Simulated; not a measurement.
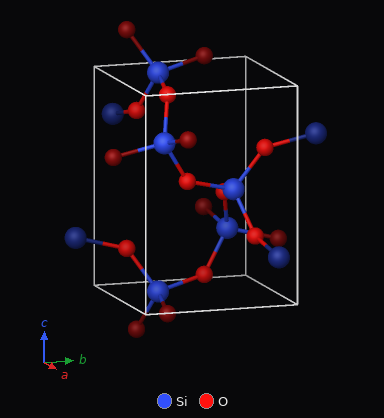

Shown here is a ball-and-stick view of the crystal, taken slightly off an axis. The lines enclose the conventional unit cell; boundary atoms appear with their images. Bonded atoms from the next cells complete the picture, in fainter colours.

Bond cut-offs: O–Si up to 2.05 Å (cut-off distances).

> What is the chemical formula?

SiO₂. The cell holds 4 Si, 8 O, counting shared atoms by their share.

> What lattice type does the structure have?

Primitive tetragonal.

> Give the coordination environment of O.

Each O has two Si in a bent arrangement.

It goes back to a structure as deposited in the Crystallography Open Database. The cell was then strained or its atoms displaced on purpose. The atoms were relaxed in a fixed cell with DFT, PBE, plane-wave PAW, scalar-relativistic, frozen cores.

Time and hardware: the run behind this (12 atoms in its input) took 11 s of wall time on 4 threads of Intel Xeon 6975P-C (Granite Rapids), with a peak memory of 0.65 GiB. The host was shared, so the time is rough. The program was a development build.
